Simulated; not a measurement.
# Run report: C2H6AlN (charge +1), geometry relaxation

- system: C2H6AlN (Al(CNMe)H3), charge +1, multiplicity 2
- method: UKS r2SCAN-D4/def2-SVP

The geometry: r2SCAN-D4/def2-SVP start. Figures and captions count atoms from 1; the log counts them from 0 in places.

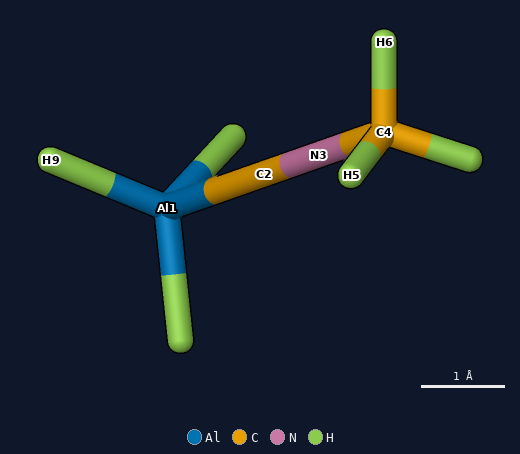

Fig. 1: The starting structure (stick view, seen at a tilt; atoms are numbered from 1 in the order of the input). Sticks mark near contacts. Bond lengths as drawn: Al–C 2.08 Å, Al–H 1.61 Å, C–H 1.10 Å and C–N 1.17 to 1.41 Å.

Input
```yaml
crystal:
  periodic: [false, false, false]
  atoms:
    - {symbol: Al, position_ang: [0.000835, 0.005169, -2.430799]}
    - {symbol: C, position_ang: [-0.001004, 0.001367, -0.346600]}
    - {symbol: N, position_ang: [-0.002928, -0.000864, 0.819903]}
    - {symbol: C, position_ang: [-0.000606, -0.004835, 2.230058]}
    - {symbol: H, position_ang: [-1.035703, -0.015799, 2.601195]}
    - {symbol: H, position_ang: [0.509285, 0.896101, 2.601015]}
    - {symbol: H, position_ang: [0.526493, -0.897956, 2.595840]}
    - {symbol: H, position_ang: [1.585812, 0.006958, -2.687793]}
    - {symbol: H, position_ang: [-0.792219, 1.377187, -2.689346]}
    - {symbol: H, position_ang: [-0.789976, -1.367347, -2.693473]}
basis:
  gaussian: {orbitals: def2-SVP}
total_charge: 1
magnetization: {spin_polarized: true, initial_magnetization: 1}
hamiltonian: {xc: r2scan, dispersion: d4}
scf: {omitted_lower_state_checks: [starts]}
output: {orbitals: {seedname: orbitals}}
relax: {f_tol: 0.02, max_steps: 100}
```

Command:
```bash
dft run in.yaml --threads 4 --pin off --events-out ev --progress --plain --max-ram 3916MiB
```

Output
```
Functional definition: r2SCAN
  name "r2SCAN"
  cite "Furness, Kaplan, Ning, Perdew & Sun, J. Phys. Chem. Lett. 11, 8208 (2020) doi:10.1021/acs.jpclett.0c02405"
  cite "Furness, Kaplan, Ning, Perdew & Sun, J. Phys. Chem. Lett. 11, 9248 (2020) doi:10.1021/acs.jpclett.0c03077"
  parent r2scan
  parameter k0 = 0.174
  parameter k1 = 0.065
  parameter a1 = 4.9479
  exchange = r2scan_x(k0 = k0, k1 = k1, a1 = a1)
  correlation = r2scan_c
these checks for a lower state are left out or cut short: starts
1029 factors; their error is unknown
mean field evaluation 1: about -10229.6690 eV, gradient 4.5e1 eV
mean field evaluation 2: about -10195.6999 eV, gradient 8.3e1 eV
mean field evaluation 4: about -10238.9137 eV, gradient 1.0e1 eV
mean field evaluation 8: about -10239.7565 eV, gradient 4.9e0 eV
mean field evaluation 16: about -10240.0669 eV, gradient 1.8e-2 eV
mean field -10240.02481329 eV, -376.3139709502 hartree, gradient 2.7e-5 eV, S^2 0.766105; 0 other end points of the search recorded, 0 dependent functions left out
the calculation of the forces begins
reference -10240.02482803 eV, -376.3139714922 hartree; 19, 18 occupied and 71, 72 virtual orbitals, 1029 factors
relax step   1: F+E_penalty+E_count = -10240.05665275 eV  Δ(F+E_penalty+E_count) = +0.000e0 eV  max|allowed force component| = 1.649e0 eV/Å  Δτ_max = 0.0000 Å  (65 SCF iters, accepted)
these checks for a lower state are left out or cut short: starts, cluster_reference, orbital_swaps, neighbouring_geometries, increment
1029 factors; their error is unknown
mean field -10240.44637665 eV, -376.3294631181 hartree, gradient 2.9e-5 eV, S^2 0.763669; 0 other end points of the search recorded, 0 dependent functions left out
the calculation of the forces begins
reference -10240.44639158 eV, -376.3294636666 hartree; 19, 18 occupied and 71, 72 virtual orbitals, 1029 factors
relax step   2: F+E_penalty+E_count = -10240.47810185 eV  Δ(F+E_penalty+E_count) = -4.214e-1 eV  max|allowed force component| = 1.077e0 eV/Å  Δτ_max = 0.1961 Å  (41 SCF iters, accepted)
these checks for a lower state are left out or cut short: starts, cluster_reference, orbital_swaps, neighbouring_geometries, increment
1029 factors; their error is unknown
mean field evaluation 32: about -10240.6151 eV, gradient 1.1e-3 eV
mean field -10240.61508232 eV, -376.3356629371 hartree, gradient 1.9e-5 eV, S^2 0.760350; 0 other end points of the search recorded, 0 dependent functions left out
the calculation of the forces begins
reference -10240.61509730 eV, -376.3356634877 hartree; 19, 18 occupied and 71, 72 virtual orbitals, 1029 factors
relax step   3: F+E_penalty+E_count = -10240.64675782 eV  Δ(F+E_penalty+E_count) = -1.687e-1 eV  max|allowed force component| = 5.288e-1 eV/Å  Δτ_max = 0.1950 Å  (40 SCF iters, accepted)
these checks for a lower state are left out or cut short: starts, cluster_reference, orbital_swaps, neighbouring_geometries, increment
1029 factors; their error is unknown
mean field -10240.64880198 eV, -376.3369021116 hartree, gradient 2.6e-5 eV, S^2 0.759456; 0 other end points of the search recorded, 0 dependent functions left out
the calculation of the forces begins
reference -10240.64881692 eV, -376.3369026606 hartree; 19, 18 occupied and 71, 72 virtual orbitals, 1029 factors
relax step   4: F+E_penalty+E_count = -10240.68049915 eV  Δ(F+E_penalty+E_count) = -3.374e-2 eV  max|allowed force component| = 1.496e-1 eV/Å  Δτ_max = 0.0876 Å  (39 SCF iters, accepted)
these checks for a lower state are left out or cut short: starts, cluster_reference, orbital_swaps, neighbouring_geometries, increment
1029 factors; their error is unknown
mean field -10240.65177864 eV, -376.3370115018 hartree, gradient 2.1e-5 eV, S^2 0.759141; 0 other end points of the search recorded, 0 dependent functions left out
the calculation of the forces begins
reference -10240.65179356 eV, -376.3370120504 hartree; 19, 18 occupied and 71, 72 virtual orbitals, 1029 factors
relax step   5: F+E_penalty+E_count = -10240.68349692 eV  Δ(F+E_penalty+E_count) = -2.998e-3 eV  max|allowed force component| = 2.492e-2 eV/Å  Δτ_max = 0.0206 Å  (39 SCF iters, accepted)
these checks for a lower state are left out or cut short: starts, cluster_reference, orbital_swaps, neighbouring_geometries, increment
1029 factors; their error is unknown
mean field -10240.65191152 eV, -376.3370163851 hartree, gradient 1.7e-5 eV, S^2 0.759067; 0 other end points of the search recorded, 0 dependent functions left out
the calculation of the forces begins
reference -10240.65192645 eV, -376.3370169339 hartree; 19, 18 occupied and 71, 72 virtual orbitals, 1029 factors
relax step   6: F+E_penalty+E_count = -10240.68364592 eV  Δ(F+E_penalty+E_count) = -1.490e-4 eV  max|allowed force component| = 1.768e-2 eV/Å  Δτ_max = 0.0087 Å  (32 SCF iters, accepted)
```

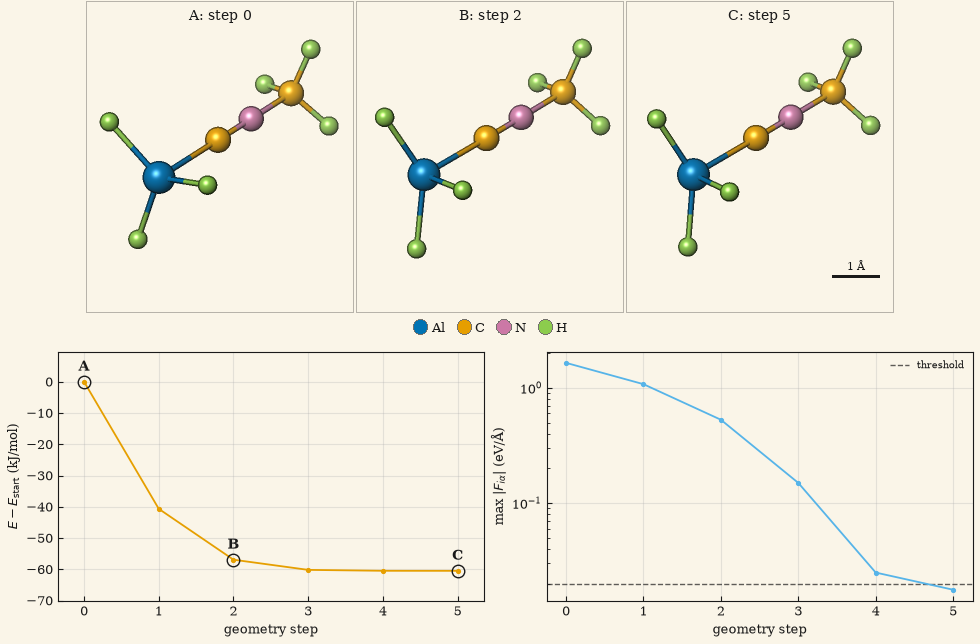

Fig. 2: Frames of the relaxation (ball-and-stick view, seen at a tilt) above the curves, on which the letters mark them (the first geometry is step 0 here and step 1 in the log).

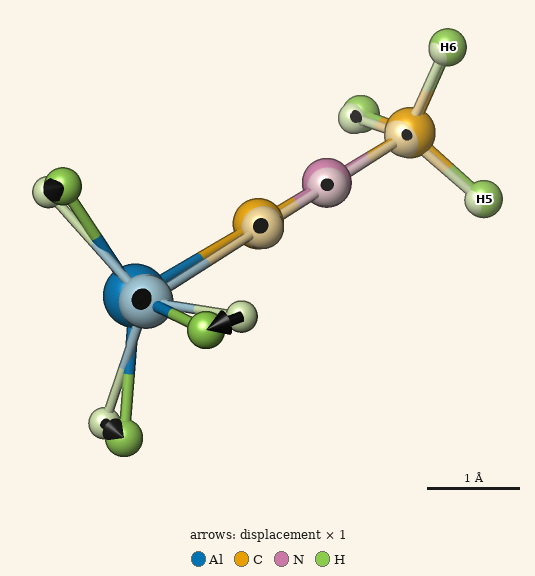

Fig. 3: Start (faint) and end (solid) with the displacements as black arrows, at true length (ball-and-stick view, seen at a tilt). The two geometries are laid on each other by the best rigid fit. After 5 geometry steps the energy has fallen by 60.5 kJ/mol. The largest force component goes from 1.6 to 0.018 eV/Å. The atom that moves furthest after the best rigid fit is H9 (0.44 Å). By element the largest moves are H 0.44 Å, Al 0.29 Å, C 0.16 Å, N 0.11 Å. Among the contacts that change: Al1–H9 1.606 → 1.832 Å, Al1–C2 2.084 → 2.048 Å, Al1–H10 1.606 → 1.585 Å, C2–N3 1.167 → 1.159 Å. Among the angles that change: H8–Al1–H9 117.4° → 89.5°, H8–Al1–H10 117.4° → 141.2°, C2–Al1–H9 99.3° → 111.9°. (Atoms are counted from 1 in the order of the input.)

```
these checks for a lower state are left out or cut short: starts
1029 factors; their error is unknown
mean field -10240.65191152 eV, -376.3370163851 hartree, gradient 1.7e-5 eV, S^2 0.759067; 0 other end points of the search recorded, 0 dependent functions left out
the calculation of the forces begins
reference -10240.65192645 eV, -376.3370169339 hartree; 19, 18 occupied and 71, 72 virtual orbitals, 1029 factors
Total energy: -10240.68366085 eV, -376.3381831517 hartree
Atom 0 at     0.130864    -0.220107    -2.301610 Å, force     0.005427    -0.009356    -0.002363 eV/Å
Atom 1 at     0.063625    -0.110347    -0.257790 Å, force    -0.012444     0.017677     0.001097 eV/Å
Atom 2 at     0.034004    -0.063232     0.899659 Å, force     0.014031    -0.017284    -0.005276 eV/Å
Atom 3 at     0.002398    -0.010395     2.311857 Å, force    -0.004354     0.004658     0.010649 eV/Å
Atom 4 at    -1.045356    -0.010936     2.646596 Å, force     0.000194    -0.000012    -0.001542 eV/Å
Atom 5 at     0.509093     0.906625     2.646824 Å, force    -0.000197    -0.000261    -0.001365 eV/Å
Atom 6 at     0.523884    -0.893888     2.709812 Å, force    -0.000631     0.001124    -0.001436 eV/Å
Atom 7 at     1.532775     0.343182    -2.780652 Å, force     0.001310     0.000106    -0.000860 eV/Å
Atom 8 at    -0.696214     1.212640    -3.089073 Å, force    -0.002539     0.004414     0.001873 eV/Å
Atom 9 at    -1.055082    -1.153561    -2.785622 Å, force    -0.000795    -0.001067    -0.000777 eV/Å
Dipole moment:    -0.052280     0.090376     0.238890 e Å
Checks for a lower state left out: starts
```

Trajectory as extended XYZ (Å, eV, eV/Å), 6 frames, from step=1 to step=6
```
10
Properties=species:S:1:pos:R:3:forces:R:3 step=1 energy=-10240.05665
Al    0.0008    0.0052   -2.4308    0.9525  -1.6492   1.1437
C    -0.0010    0.0014   -0.3466    0.0011  -0.0147   0.5590
N    -0.0029   -0.0009    0.8199    0.0293  -0.0313  -0.6788
C    -0.0006   -0.0048    2.2301   -0.0496   0.0745   0.1759
H    -1.0357   -0.0158    2.6012   -0.0437  -0.0272  -0.0589
H     0.5093    0.8961    2.6010    0.0455   0.0255  -0.0588
H     0.5265   -0.8980    2.5958    0.0360  -0.0601  -0.0628
H     1.5858    0.0070   -2.6878    0.1927   0.6642  -0.2089
H    -0.7922    1.3772   -2.6893   -0.4925   0.8537  -0.6004
H    -0.7900   -1.3673   -2.6935   -0.6712   0.1645  -0.2100
10
Properties=species:S:1:pos:R:3:forces:R:3 step=2 energy=-10240.47810
Al    0.0616   -0.1000   -2.3666    0.6225  -1.0769   0.3898
C     0.0267   -0.0469   -0.3061   -0.0028  -0.0029  -0.0716
N     0.0111   -0.0250    0.8530    0.0100  -0.0039  -0.1225
C    -0.0015   -0.0035    2.2614    0.0009  -0.0073   0.1615
H    -1.0432   -0.0131    2.6149   -0.0004  -0.0001  -0.0103
H     0.5105    0.9039    2.6145    0.0001   0.0002  -0.0105
H     0.5252   -0.8958    2.6320    0.0021  -0.0035   0.0121
H     1.6388    0.1899   -2.7344   -0.5508   0.2024  -0.0027
H    -0.7543    1.3122   -2.8285   -0.1807   0.3139  -0.3450
H    -0.9748   -1.3219   -2.7402    0.0991   0.5782  -0.0008
10
Properties=species:S:1:pos:R:3:forces:R:3 step=3 energy=-10240.64676
Al    0.1235   -0.2073   -2.3019    0.1464  -0.2518  -0.3211
C     0.0551   -0.0962   -0.2648    0.0101  -0.0226  -0.1325
N     0.0263   -0.0510    0.8914    0.0049   0.0015   0.0404
C    -0.0008   -0.0048    2.3005    0.0092  -0.0191   0.0759
H    -1.0476   -0.0094    2.6388    0.0096   0.0069   0.0130
H     0.5092    0.9095    2.6383   -0.0110  -0.0055   0.0130
H     0.5234   -0.8927    2.6854   -0.0086   0.0143   0.0379
H     1.5867    0.3346   -2.7945   -0.5288  -0.1578   0.1763
H    -0.7015    1.2218   -2.9930   -0.0316   0.0549  -0.0812
H    -1.0743   -1.2045   -2.8001    0.3998   0.3793   0.1783
10
Properties=species:S:1:pos:R:3:forces:R:3 step=4 energy=-10240.68050
Al    0.1293   -0.2173   -2.2996    0.0356  -0.0612  -0.1016
C     0.0633   -0.1102   -0.2596   -0.0115   0.0145   0.0090
N     0.0326   -0.0616    0.8976    0.0147  -0.0161  -0.0334
C     0.0019   -0.0095    2.3084    0.0014  -0.0057   0.0450
H    -1.0456   -0.0110    2.6443    0.0042   0.0022   0.0013
H     0.5096    0.9069    2.6440   -0.0042  -0.0029   0.0015
H     0.5241   -0.8941    2.7032   -0.0052   0.0088   0.0104
H     1.5445    0.3538   -2.7777   -0.1496  -0.0692   0.0441
H    -0.6897    1.2015   -3.0774   -0.0199   0.0345  -0.0212
H    -1.0700   -1.1585   -2.7832    0.1345   0.0951   0.0449
10
Properties=species:S:1:pos:R:3:forces:R:3 step=5 energy=-10240.68350
Al    0.1290   -0.2169   -2.3007    0.0127  -0.0220  -0.0035
C     0.0640   -0.1111   -0.2571   -0.0169   0.0249   0.0076
N     0.0340   -0.0635    0.9003    0.0162  -0.0200  -0.0175
C     0.0026   -0.0108    2.3122   -0.0035   0.0028   0.0216
H    -1.0450   -0.0114    2.6475    0.0006   0.0001  -0.0026
H     0.5094    0.9061    2.6475   -0.0005  -0.0006  -0.0024
H     0.5242   -0.8944    2.7100   -0.0016   0.0027  -0.0018
H     1.5319    0.3452   -2.7791    0.0019   0.0009  -0.0010
H    -0.6938    1.2086   -3.0963   -0.0071   0.0123   0.0005
H    -1.0563   -1.1518   -2.7842   -0.0017  -0.0012  -0.0009
10
Properties=species:S:1:pos:R:3:forces:R:3 step=6 energy=-10240.68365
Al    0.1309   -0.2201   -2.3016    0.0054  -0.0094  -0.0024
C     0.0636   -0.1103   -0.2578   -0.0124   0.0177   0.0011
N     0.0340   -0.0632    0.8997    0.0140  -0.0173  -0.0053
C     0.0024   -0.0104    2.3119   -0.0044   0.0047   0.0106
H    -1.0454   -0.0109    2.6466    0.0002   0.0000  -0.0015
H     0.5091    0.9066    2.6468   -0.0002  -0.0003  -0.0014
H     0.5239   -0.8939    2.7098   -0.0006   0.0011  -0.0014
H     1.5328    0.3432   -2.7807    0.0013   0.0001  -0.0009
H    -0.6962    1.2126   -3.0891   -0.0025   0.0044   0.0019
H    -1.0551   -1.1536   -2.7856   -0.0008  -0.0011  -0.0008
```

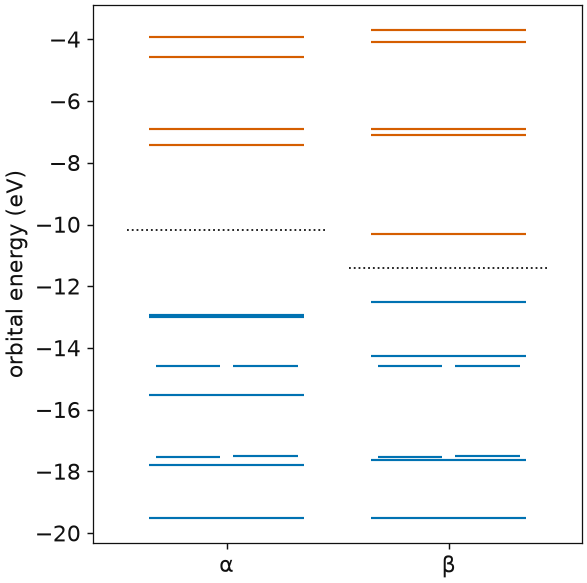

Fig. 4: Orbital energies near the frontier for α and β spins; the dotted line parts filled from empty levels, and levels within 0.02 eV of each other stand side by side. α: highest filled −12.93 eV, lowest empty −7.42 eV, 5.51 eV apart; β: highest filled −12.50 eV, lowest empty −10.32 eV, 2.18 eV apart.

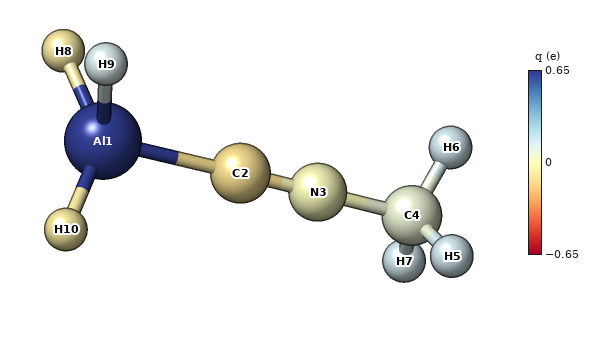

Fig. 5: Mulliken charges, as the colour of each atom (ball-and-stick view, seen at a tilt; atoms are numbered from 1 in the order of the input; Mulliken charges depend strongly on the basis). By element: Al +0.62, C −0.11 to +0.06, N 0.00 and H −0.06 to +0.14 e.

Summary

| quantity | value |
| --- | --- |
| outcome | converged |
| total energy | −10240.6837 eV |
| mean-field energy | −10240.6519 eV |
| dispersion energy | −0.0317 eV |
| ⟨S²⟩ | 0.759 |
| SCF solution under orbital rotations | stable |
| HOMO (either spin) | −12.50 eV |
| LUMO (either spin) | −10.32 eV |
| largest force (length of the vector) at the end | 0.023 eV/Å |
| hardware | 4 threads of Arm Neoverse V1, 95 GiB of memory available, shared host |
| wall time | 20 s (CPU time 74 s) |
| peak memory | 0.34 GiB |
